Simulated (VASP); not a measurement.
# MnNi3: magnetic orders, part 3 of 4

Aim: compare collinear orders of MnNi3. The start is a cell from a database of measured crystal structures.

VASP 6.6.1, plane waves and PAW; the level of theory is named at each step.

Still holding for the runs below: The k-mesh is coarse for a metal.

So far. Step 2 (Magnetic order, start order fm, signs ++++): The largest moment at the end is 3.82 μB, and the moments of the cell sum to 5.82 μB. Step 3 (Magnetic order, start order ferri 1, signs ++--): The largest moment at the end is 3.90 μB, and the moments of the cell sum to -3.96 μB.

**4. Magnetic order, start order ferri 2, signs +++-**

Level of this step: PBEsol, DFT+U (Mn d 2 eV, Ni d 5 eV), spin-polarised, from moments of both signs; plane waves and PAW (Ni, Mn) (VASP).

The input, INCAR:

```
SYSTEM = MnNi3
PREC = Accurate
ENCUT = 350
EDIFF = 1E-06
NELM = 150
ISMEAR = 0
SIGMA = 0.05
LREAL = .FALSE.
ALGO = Normal
GGA = PS
NBANDS = 32
ISPIN = 2
MAGMOM = 1 1 1 -4
LDAU = .TRUE.
LDAUTYPE = 2
LDAUL = 2 2
LDAUU = 5 2
LDAUJ = 0 0
LDAUPRINT = 1
LASPH = .TRUE.
LMAXMIX = 4
LORBIT = 11
LWAVE = .FALSE.
LCHARG = .FALSE.
KPAR = 2
AMIX = 0.2
BMIX = 1E-04
AMIX_MAG = 0.8
BMIX_MAG = 1E-04
```

The input, POSCAR:

```
MnNi3
1.0
    3.5930000000      0.0000000000      0.0000000000
    0.0000000000      3.5930000000      0.0000000000
    0.0000000000      0.0000000000      3.5930000000
Ni Mn
3 1
Direct
    0.5000000000      0.5000000000      0.0000000000
    0.5000000000      0.0000000000      0.5000000000
    0.0000000000      0.5000000000      0.5000000000
    0.0000000000      0.0000000000      0.0000000000
```

The input, KPOINTS:

```
Automatic mesh
0
Gamma
6 6 6
0 0 0
```

Potentials, in the order of the species: Ni and Mn (PBE family, release 64).

The run is started by

```bash
$ mpirun -np 2 vasp_std
```

Log:

```text
[... set-up lines as in an earlier step ...]
 entering main loop
       N       E                     dE             d eps       ncg     rms          rms(c)
DAV:   1     0.206967814171E+03    0.20697E+03   -0.12497E+04  2712   0.122E+03
DAV:   2    -0.534625195173E+01   -0.21231E+03   -0.19875E+03  2568   0.263E+02
DAV:   3    -0.203687399076E+02   -0.15022E+02   -0.14625E+02  3048   0.927E+01
DAV:   4    -0.205844384591E+02   -0.21570E+00   -0.21559E+00  2848   0.113E+01
[...]
DAV:  19    -0.174698318958E+02   -0.59264E-05   -0.21880E-05  3064   0.403E-02    0.719E-03
DAV:  20    -0.174698330088E+02   -0.11130E-05   -0.32766E-06  2328   0.188E-02    0.295E-03
DAV:  21    -0.174698332965E+02   -0.28775E-06   -0.48774E-07  1488   0.810E-03
   1 F= -.17469833E+02 E0= -.17467422E+02  d E =-.482220E-02  mag=    -3.2974
```

Run time: 29 s. Hardware: 2 MPI ranks of AMD EPYC 7R43, shared host; peak memory 0.26 GiB.

From OUTCAR (step 4):

```text
  Total       -4.3779394     -4.3779394     -4.3779394     -0.0000000     -0.0000000     -0.0000000
  in kB     -151.2198052   -151.2198052   -151.2198052     -0.0000000     -0.0000000     -0.0000000
  external PRESSURE =    -151.2198052 kB  Pullay stress =       0.0000000 kB

  FREE ENERGIE OF THE ION-ELECTRON SYSTEM (eV)
  ---------------------------------------------------
  free  energy   TOTEN  =       -17.4698332965 eV

  energy  without entropy=      -17.4650110929  energy(sigma->0) =      -17.46742219

 magnetization (x)
# of ion       s       p       d       tot
------------------------------------------
    1        0.016   0.008   0.252   0.276
    2        0.016   0.008   0.252   0.276
    3        0.016   0.008   0.252   0.276
    4       -0.022  -0.045  -3.915  -3.982
--------------------------------------------------
tot          0.026  -0.020  -3.159  -3.153

[... 3 parts as in an earlier step ...]

[... 1 further part left out ...]
[key lines of the parts left out:]
E-fermi :   7.4462
```

Spin moment in the PAW sphere by atom:

```tsv
atom	spin moment in the PAW sphere (μB)
Ni1	0.28
Ni2	0.28
Ni3	0.28
Mn4	-3.98
```

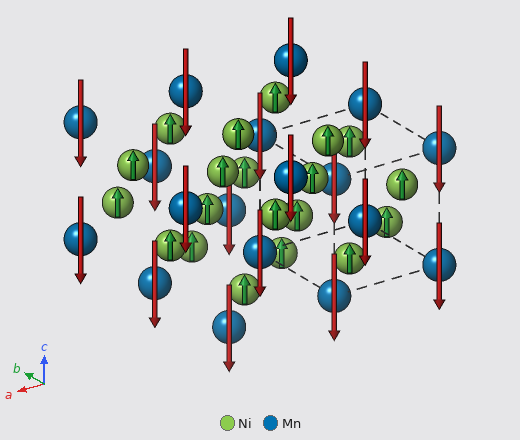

Spin moment in the PAW sphere as arrows, the longest 3.98 μB. Up and down stand for the sign. Arrows give size and sign along the axis of quantisation, drawn up and down the page. Each arrow also spans its atom, so small moments look longer than they are. The two directions have two colours. 2×2×1 cells are drawn. Some periodic images of atoms are drawn too.

The largest moment at the end is 3.98 μB, and the moments of the cell sum to -3.30 μB.

**5. Magnetic order, start order ferri 3, signs ++-+**

Changes to INCAR since step 4:

```diff
@@ -12,3 +12,3 @@
 ISPIN = 2
-MAGMOM = 1 1 1 -4
+MAGMOM = 1 1 -1 4
 LDAU = .TRUE.
```

POSCAR is that of step 4.

KPOINTS is that of step 4.

The run is started by

```bash
$ mpirun -np 2 vasp_std
```

Log:

```text
[... set-up lines as in an earlier step ...]
 entering main loop
       N       E                     dE             d eps       ncg     rms          rms(c)
DAV:   1     0.205172354539E+03    0.20517E+03   -0.12516E+04  5552   0.121E+03
DAV:   2    -0.578378110677E+01   -0.21096E+03   -0.19687E+03  5152   0.260E+02
DAV:   3    -0.204081165709E+02   -0.14624E+02   -0.14160E+02  5968   0.920E+01
DAV:   4    -0.206165446881E+02   -0.20843E+00   -0.20832E+00  5624   0.111E+01
[...]
DAV:  24    -0.180267088990E+02   -0.23593E-05   -0.54034E-06  5504   0.462E-02    0.455E-03
DAV:  25    -0.180267100913E+02   -0.11923E-05   -0.32924E-06  4384   0.262E-02    0.310E-03
DAV:  26    -0.180267106607E+02   -0.56950E-06   -0.16063E-06  3800   0.192E-02
   1 F= -.18026711E+02 E0= -.18025522E+02  d E =-.237699E-02  mag=     5.8240
```

Run time: 58 s. Hardware: 2 MPI ranks; peak memory 0.29 GiB; 1.9 min of CPU time.

From OUTCAR (step 5):

```text
  Total       -3.9188912     -3.9150209     -3.9150209      0.0000000     -0.0000000     -0.0000000
  in kB     -135.3636737   -135.2299908   -135.2299908      0.0000000     -0.0000000     -0.0000000
  external PRESSURE =    -135.2745517 kB  Pullay stress =       0.0000000 kB

  FREE ENERGIE OF THE ION-ELECTRON SYSTEM (eV)
  ---------------------------------------------------
  free  energy   TOTEN  =       -18.0267106607 eV

  energy  without entropy=      -18.0243336710  energy(sigma->0) =      -18.02552217

 magnetization (x)
# of ion       s       p       d       tot
------------------------------------------
    1       -0.035  -0.058   0.781   0.689
    2       -0.035  -0.058   0.781   0.689
    3       -0.035  -0.058   0.781   0.688
    4        0.019  -0.001   3.804   3.822
--------------------------------------------------
tot         -0.086  -0.174   6.148   5.887

[... 3 parts as in an earlier step ...]

[... 1 further part left out ...]
[key lines of the parts left out:]
E-fermi :   7.3826
```

Spin moment in the PAW sphere by atom:

```tsv
atom	spin moment in the PAW sphere (μB)
Ni1	0.69
Ni2	0.69
Ni3	0.69
Mn4	3.82
```

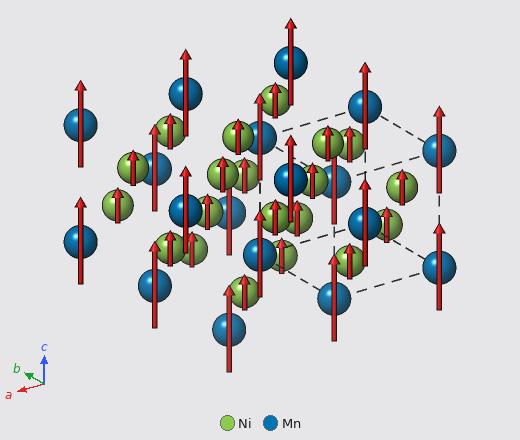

Spin moment in the PAW sphere as arrows, the longest 3.82 μB. Up and down stand for the sign. Arrows give size and sign along the axis of quantisation, drawn up and down the page. Each arrow also spans its atom, so small moments look longer than they are. 2×2×1 cells are drawn. Some periodic images of atoms are drawn too.

The largest moment at the end is 3.82 μB, and the moments of the cell sum to 5.82 μB.

**6. The series together**

Times are for 2 MPI ranks of AMD EPYC 7R43, shared host. The runs compared:

```tsv
no.	start order	energy at zero smearing (eV)	moment of the cell, from the last line of the log (μB)	time	memory (GiB)
1	fm	-18.03	5.82	30 s	0.25
2	ferri 1	-17.54	-3.96	80 s	0.3
3	ferri 2	-17.47	-3.3	29 s	0.26
4	ferri 3	-18.03	5.82	58 s	0.29
```

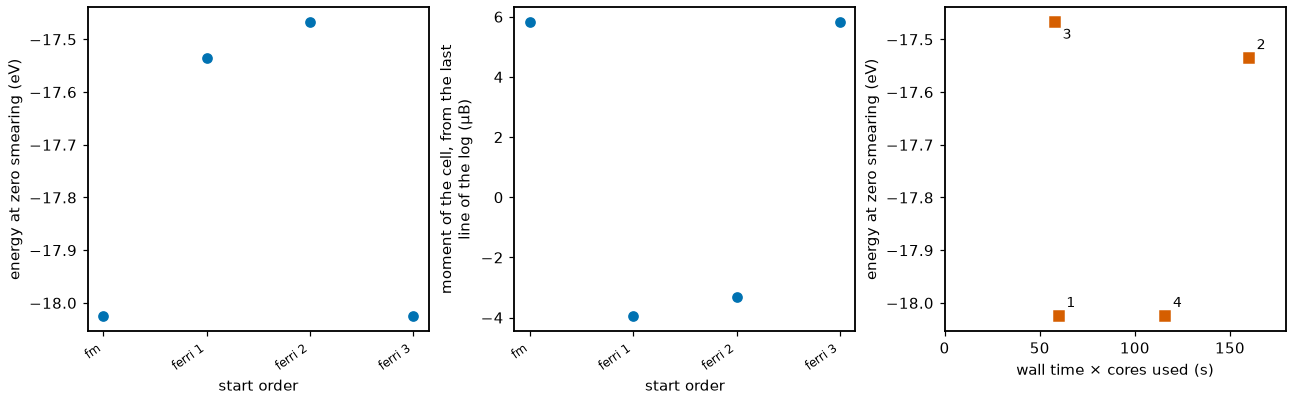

The series as plots; the last panel sets the first result against cost, with the runs numbered as in the table.

**7. No spin polarisation**

This step: PBEsol, DFT+U (Mn d 2 eV, Ni d 5 eV), no spin polarisation; plane waves and PAW (Ni, Mn) (VASP 6.6.1).

A run without spin shows what magnetism as such gains.

Changes to INCAR since step 5:

```diff
@@ -10,5 +10,3 @@
 GGA = PS
-NBANDS = 32
-ISPIN = 2
-MAGMOM = 1 1 -1 4
+NBANDS = 24
 LDAU = .TRUE.
```

POSCAR is that of step 5.

KPOINTS is that of step 5.

The run is started by

```bash
$ mpirun -np 2 vasp_std
```

Log:

```text
[... set-up lines as in an earlier step ...]
 entering main loop
       N       E                     dE             d eps       ncg     rms          rms(c)
DAV:   1     0.204189973689E+03    0.20419E+03   -0.13012E+04   992   0.159E+03
DAV:   2    -0.786642161926E+01   -0.21206E+03   -0.20655E+03   992   0.339E+02
DAV:   3    -0.202393048131E+02   -0.12373E+02   -0.12027E+02  1112   0.114E+02
DAV:   4    -0.204146674723E+02   -0.17536E+00   -0.17521E+00  1016   0.141E+01
DAV:   5    -0.204227135681E+02   -0.80461E-02   -0.80458E-02  1376   0.281E+00    0.240E+01
DAV:   6    -0.315171156431E+02   -0.11094E+02   -0.15469E+02  1512   0.110E+02    0.515E+01
DAV:   7    -0.147971225837E+02    0.16720E+02   -0.25606E+01  1472   0.125E+02    0.563E+00
DAV:   8    -0.148230085920E+02   -0.25886E-01   -0.19964E+00  1168   0.135E+01    0.330E+00
DAV:   9    -0.148249986527E+02   -0.19901E-02   -0.19214E-01  1352   0.530E+00    0.154E+00
DAV:  10    -0.148149565312E+02    0.10042E-01   -0.99161E-02  1096   0.458E+00    0.564E-01
DAV:  11    -0.148190502712E+02   -0.40937E-02   -0.54325E-03  1312   0.728E-01    0.394E-01
DAV:  12    -0.148229445306E+02   -0.38943E-02   -0.49201E-03  1560   0.842E-01    0.340E-01
DAV:  13    -0.148298446406E+02   -0.69001E-02   -0.38412E-02  1504   0.125E+00    0.428E-01
DAV:  14    -0.148321910808E+02   -0.23464E-02   -0.58916E-03  1232   0.525E-01    0.395E-01
DAV:  15    -0.148370783356E+02   -0.48873E-02   -0.51724E-02  1496   0.178E+00    0.314E-01
DAV:  16    -0.148381785298E+02   -0.11002E-02   -0.12537E-03  1016   0.476E-01    0.171E-01
DAV:  17    -0.148383122956E+02   -0.13377E-03   -0.41499E-02  1576   0.140E+00    0.182E-01
DAV:  18    -0.148393227143E+02   -0.10104E-02   -0.20952E-02  1448   0.109E+00    0.102E-01
DAV:  19    -0.148397528023E+02   -0.43009E-03   -0.48041E-04  1112   0.193E-01    0.709E-02
DAV:  20    -0.148398698030E+02   -0.11700E-03   -0.73249E-03  1552   0.509E-01    0.672E-02
DAV:  21    -0.148401278012E+02   -0.25800E-03   -0.65099E-04  1512   0.200E-01    0.170E-02
DAV:  22    -0.148400589761E+02    0.68825E-04   -0.59480E-04  1448   0.197E-01    0.365E-02
DAV:  23    -0.148401282955E+02   -0.69319E-04   -0.41146E-04  1472   0.144E-01    0.180E-02
DAV:  24    -0.148401309988E+02   -0.27033E-05   -0.75847E-06  1112   0.286E-02    0.104E-02
DAV:  25    -0.148401309832E+02    0.15579E-07   -0.14349E-06   504   0.144E-02
   1 F= -.14840131E+02 E0= -.14837272E+02  d E =-.571868E-02
```

Elapsed: 15 s, on 2 MPI ranks; peak memory 0.22 GiB; 29 s of CPU time.

From OUTCAR (step 7):

```text
   k-points           NKPTS =     20   k-points in BZ     NKDIM =     20   number of bands    NBANDS=     24

   NELECT =      37.0000    total number of electrons

atom =   1  type =  1  l = 2

 onsite density matrix

spin component  1

  0.8149  0.0000  0.0000 -0.0000  0.0000
  0.0000  0.8724 -0.0000  0.0000 -0.0000
  0.0000 -0.0000  0.8691 -0.0000  0.0000
 -0.0000  0.0000 -0.0000  0.8724 -0.0000
  0.0000 -0.0000  0.0000 -0.0000  0.8546

spin component  2

 occupancies and eigenvectors

  o =  0.8149  v =  1.0000  0.0000  0.0000  0.0000  0.0000  0.0000  0.0000  0.0000  0.0000  0.0000      0.0000  0.0000  0.0000  0.0000  0.0000  0.0000  0.0000  0.0000  0.0000  0.0000
  o =  0.8149  v =  0.0000  0.0000  0.0000  0.0000  0.0000  1.0000  0.0000  0.0000  0.0000  0.0000      0.0000  0.0000  0.0000  0.0000  0.0000  0.0000  0.0000  0.0000  0.0000  0.0000
  o =  0.8546  v =  0.0000 -0.0000 -0.0000  0.0000  1.0000  0.0000  0.0000  0.0000  0.0000  0.0000      0.0000  0.0000  0.0000  0.0000  0.0000  0.0000  0.0000  0.0000  0.0000  0.0000
  o =  0.8546  v =  0.0000  0.0000  0.0000  0.0000  0.0000  0.0000 -0.0000 -0.0000  0.0000  1.0000      0.0000  0.0000  0.0000  0.0000  0.0000  0.0000  0.0000  0.0000  0.0000  0.0000
  o =  0.8691  v =  0.0000  0.0000 -1.0000  0.0000 -0.0000  0.0000  0.0000  0.0000  0.0000  0.0000      0.0000  0.0000  0.0000  0.0000  0.0000  0.0000  0.0000  0.0000  0.0000  0.0000
  o =  0.8691  v =  0.0000  0.0000  0.0000  0.0000  0.0000  0.0000  0.0000 -1.0000  0.0000 -0.0000      0.0000  0.0000  0.0000  0.0000  0.0000  0.0000  0.0000  0.0000  0.0000  0.0000
  o =  0.8724  v =  0.0000 -0.9975 -0.0000  0.0713 -0.0000  0.0000  0.0000  0.0000  0.0000  0.0000      0.0000  0.0000  0.0000  0.0000  0.0000  0.0000  0.0000  0.0000  0.0000  0.0000
  o =  0.8724  v =  0.0000  0.0000  0.0000  0.0000  0.0000  0.0000 -0.9975 -0.0000  0.0713 -0.0000      0.0000  0.0000  0.0000  0.0000  0.0000  0.0000  0.0000  0.0000  0.0000  0.0000
  o =  0.8724  v =  0.0000  0.0000  0.0000  0.0000  0.0000  0.0000  0.0713  0.0000  0.9975 -0.0000      0.0000  0.0000  0.0000  0.0000  0.0000  0.0000  0.0000  0.0000  0.0000  0.0000
  o =  0.8724  v =  0.0000  0.0713  0.0000  0.9975 -0.0000  0.0000  0.0000  0.0000  0.0000  0.0000      0.0000  0.0000  0.0000  0.0000  0.0000  0.0000  0.0000  0.0000  0.0000  0.0000

atom =   2  type =  1  l = 2

 onsite density matrix

spin component  1

  0.8724  0.0000 -0.0000 -0.0000  0.0000
  0.0000  0.8724 -0.0000  0.0000  0.0000
 -0.0000 -0.0000  0.8582  0.0000  0.0063
 -0.0000  0.0000  0.0000  0.8149  0.0000
  0.0000  0.0000  0.0063  0.0000  0.8654

spin component  2

 occupancies and eigenvectors

  o =  0.8149  v =  0.0000 -0.0000 -0.0000 -1.0000  0.0000  0.0000  0.0000  0.0000  0.0000  0.0000      0.0000  0.0000  0.0000  0.0000  0.0000  0.0000  0.0000  0.0000  0.0000  0.0000
  o =  0.8149  v =  0.0000  0.0000  0.0000  0.0000  0.0000  0.0000 -0.0000 -0.0000 -1.0000  0.0000      0.0000  0.0000  0.0000  0.0000  0.0000  0.0000  0.0000  0.0000  0.0000  0.0000
  o =  0.8546  v =  0.0000  0.0000  0.0000  0.0000  0.0000  0.0000  0.0000  0.8660 -0.0000 -0.5000      0.0000  0.0000  0.0000  0.0000  0.0000  0.0000  0.0000  0.0000  0.0000  0.0000
  o =  0.8546  v =  0.0000  0.0000  0.8660 -0.0000 -0.5000  0.0000  0.0000  0.0000  0.0000  0.0000      0.0000  0.0000  0.0000  0.0000  0.0000  0.0000  0.0000  0.0000  0.0000  0.0000
  o =  0.8691  v =  0.0000  0.0000  0.5000 -0.0000  0.8660  0.0000  0.0000  0.0000  0.0000  0.0000      0.0000  0.0000  0.0000  0.0000  0.0000  0.0000  0.0000  0.0000  0.0000  0.0000
  o =  0.8691  v =  0.0000  0.0000  0.0000  0.0000  0.0000  0.0000  0.0000  0.5000 -0.0000  0.8660      0.0000  0.0000  0.0000  0.0000  0.0000  0.0000  0.0000  0.0000  0.0000  0.0000
  o =  0.8724  v =  1.0000  0.0000  0.0000  0.0000  0.0000  0.0000  0.0000  0.0000  0.0000  0.0000      0.0000  0.0000  0.0000  0.0000  0.0000  0.0000  0.0000  0.0000  0.0000  0.0000
[...]
o =  0.8691  v =  0.0000  0.0000  0.0000  0.0000  0.0000  0.0000  0.0000 -0.5000 -0.0000  0.8660      0.0000  0.0000  0.0000  0.0000  0.0000  0.0000  0.0000  0.0000  0.0000  0.0000
  o =  0.8691  v =  0.0000  0.0000 -0.5000 -0.0000  0.8660  0.0000  0.0000  0.0000  0.0000  0.0000      0.0000  0.0000  0.0000  0.0000  0.0000  0.0000  0.0000  0.0000  0.0000  0.0000
  o =  0.8724  v =  1.0000  0.0000  0.0000  0.0000  0.0000  0.0000  0.0000  0.0000  0.0000  0.0000      0.0000  0.0000  0.0000  0.0000  0.0000  0.0000  0.0000  0.0000  0.0000  0.0000
  o =  0.8724  v =  0.0000  0.0000  0.0000  0.0000  0.0000  1.0000  0.0000  0.0000  0.0000  0.0000      0.0000  0.0000  0.0000  0.0000  0.0000  0.0000  0.0000  0.0000  0.0000  0.0000
  o =  0.8724  v =  0.0000 -0.0000  0.0000 -1.0000 -0.0000  0.0000  0.0000  0.0000  0.0000  0.0000      0.0000  0.0000  0.0000  0.0000  0.0000  0.0000  0.0000  0.0000  0.0000  0.0000
  o =  0.8724  v =  0.0000  0.0000  0.0000  0.0000  0.0000  0.0000 -0.0000  0.0000 -1.0000 -0.0000      0.0000  0.0000  0.0000  0.0000  0.0000  0.0000  0.0000  0.0000  0.0000  0.0000

atom =   4  type =  2  l = 2

 onsite density matrix

spin component  1

  0.6190 -0.0000  0.0000 -0.0000  0.0000
 -0.0000  0.6190  0.0000 -0.0000  0.0000
  0.0000  0.0000  0.3203  0.0000  0.0000
 -0.0000 -0.0000  0.0000  0.6190 -0.0000
  0.0000  0.0000  0.0000 -0.0000  0.3203

spin component  2

 occupancies and eigenvectors

  o =  0.3203  v =  0.0000  0.0000  1.0000  0.0000 -0.0003  0.0000  0.0000  0.0000  0.0000  0.0000      0.0000  0.0000  0.0000  0.0000  0.0000  0.0000  0.0000  0.0000  0.0000  0.0000
  o =  0.3203  v =  0.0000  0.0000  0.0000  0.0000  0.0000  0.0000  0.0000  1.0000  0.0000 -0.0003      0.0000  0.0000  0.0000  0.0000  0.0000  0.0000  0.0000  0.0000  0.0000  0.0000
  o =  0.3203  v =  0.0000 -0.0000  0.0003 -0.0000  1.0000  0.0000  0.0000  0.0000  0.0000  0.0000      0.0000  0.0000  0.0000  0.0000  0.0000  0.0000  0.0000  0.0000  0.0000  0.0000
  o =  0.3203  v =  0.0000  0.0000  0.0000  0.0000  0.0000  0.0000 -0.0000  0.0003 -0.0000  1.0000      0.0000  0.0000  0.0000  0.0000  0.0000  0.0000  0.0000  0.0000  0.0000  0.0000
  o =  0.6190  v =  0.0000  0.0000  0.0000  0.0000  0.0000  1.0000  0.0000  0.0000  0.0000  0.0000      0.0000  0.0000  0.0000  0.0000  0.0000  0.0000  0.0000  0.0000  0.0000  0.0000
  o =  0.6190  v =  1.0000  0.0000  0.0000  0.0000  0.0000  0.0000  0.0000  0.0000  0.0000  0.0000      0.0000  0.0000  0.0000  0.0000  0.0000  0.0000  0.0000  0.0000  0.0000  0.0000
  o =  0.6190  v =  0.0000  0.5852 -0.0000  0.8109  0.0000  0.0000  0.0000  0.0000  0.0000  0.0000      0.0000  0.0000  0.0000  0.0000  0.0000  0.0000  0.0000  0.0000  0.0000  0.0000
  o =  0.6190  v =  0.0000  0.0000  0.0000  0.0000  0.0000  0.0000  0.5852 -0.0000  0.8109  0.0000      0.0000  0.0000  0.0000  0.0000  0.0000  0.0000  0.0000  0.0000  0.0000  0.0000
  o =  0.6190  v =  0.0000  0.0000  0.0000  0.0000  0.0000  0.0000  0.8109 -0.0000 -0.5852  0.0000      0.0000  0.0000  0.0000  0.0000  0.0000  0.0000  0.0000  0.0000  0.0000  0.0000
  o =  0.6190  v =  0.0000  0.8109 -0.0000 -0.5852  0.0000  0.0000  0.0000  0.0000  0.0000  0.0000      0.0000  0.0000  0.0000  0.0000  0.0000  0.0000  0.0000  0.0000  0.0000  0.0000

 E-fermi :   7.1869

 k-point     1 :       0.0000    0.0000    0.0000
  band No.  band energies     occupation
    ...
     12       6.1906      2.00000
     13       6.5544      2.00000
     14       6.8739      2.00000
     15       6.8739      2.00000
     16       6.8739      2.00000
     17       7.7514      0.00000
     18       7.7514      0.00000
     19       7.8735      0.00000
     20       7.8735      0.00000
     21       7.8735      0.00000
    ...

 k-point     2 :       0.1667    0.0000    0.0000
  band No.  band energies     occupation
    ...
     12       6.2217      2.00000
     13       6.4406      2.00000
     14       6.4432      2.00000
     15       6.4432      2.00000
     16       6.8745      2.00000
     17       7.4374      0.00000
     18       7.4374      0.00000
     19       7.5517      0.00000
     20       7.6519      0.00000
     21       7.8682      0.00000
    ...

  Total       -8.6508347     -8.6508347     -8.6508347     -0.0000000      0.0000000     -0.0000000
  in kB     -298.8112490   -298.8112490   -298.8112490     -0.0000000      0.0000000     -0.0000000
  external PRESSURE =    -298.8112490 kB  Pullay stress =       0.0000000 kB

  FREE ENERGIE OF THE ION-ELECTRON SYSTEM (eV)
  ---------------------------------------------------
  free  energy   TOTEN  =       -14.8401309832 eV

  energy  without entropy=      -14.8344123028  energy(sigma->0) =      -14.83727164

[... 8 parts as in an earlier step ...]

[... 8 further parts left out ...]
```

This run has no spin polarisation, although Ni and Mn can carry a moment. Its electron count is odd, so without a moment it is a metal by construction. A U on the itinerant d states of such a compound is hard to justify; it moves the bands at the Fermi level.

Numbers from this step:

- electronic cycles: 25
- free energy (TOTEN): -14.84 eV
- energy at zero smearing: -14.84 eV
- Fermi energy: 7.187 eV

Energy at zero smearing: -14.83727 eV.

**8. Summary**

This step: collinear magnetic orders, PBEsol, DFT+U (Mn d 2 eV, Ni d 5 eV); plane waves and PAW (VASP 6.6.1).

Derived from the runs above.

Numbers from this step:

| Property | Result |
| --- | --- |
| mean moment in the lowest run | 1.472 μB |

Orders, by row:

```tsv
order	signs	energy above the lowest (meV/magnetic atom)	total moment (μB)	mean moment on carriers (μB)	gap on the mesh (eV)	signs at the end, of the atoms given a moment
fm	++++	0	5.824	1.472	0	++++
ferri 1	++--	122.3	-3.955	1.248	0	++--
ferri 2	+++-	139.5	-3.298	1.202	0	+++-
ferri 3	++-+	0	5.824	1.472	0	++++
nm		797.1	0	0	0	-
```

(Continued in part 4 of 4.)

[Lines on the potential files, build, host, timing and source positions are cut from VASP's logs without a mark.]

[Logs are printed without paths, hosts, clocks, repeated set-up lines and the standing remarks that a program may print on its own settings, such as how far it seeks lower states.]

[Hosts, paths, dates, database ids (printed as entryN), source tags and the programs' standing remarks are cut or masked in the printed files.]

[Runs that stopped without an error message from VASP are left out.]

[In band tables of VASP the shares of atoms and orbitals are scaled to a sum of 1 inside the atoms' spheres.]
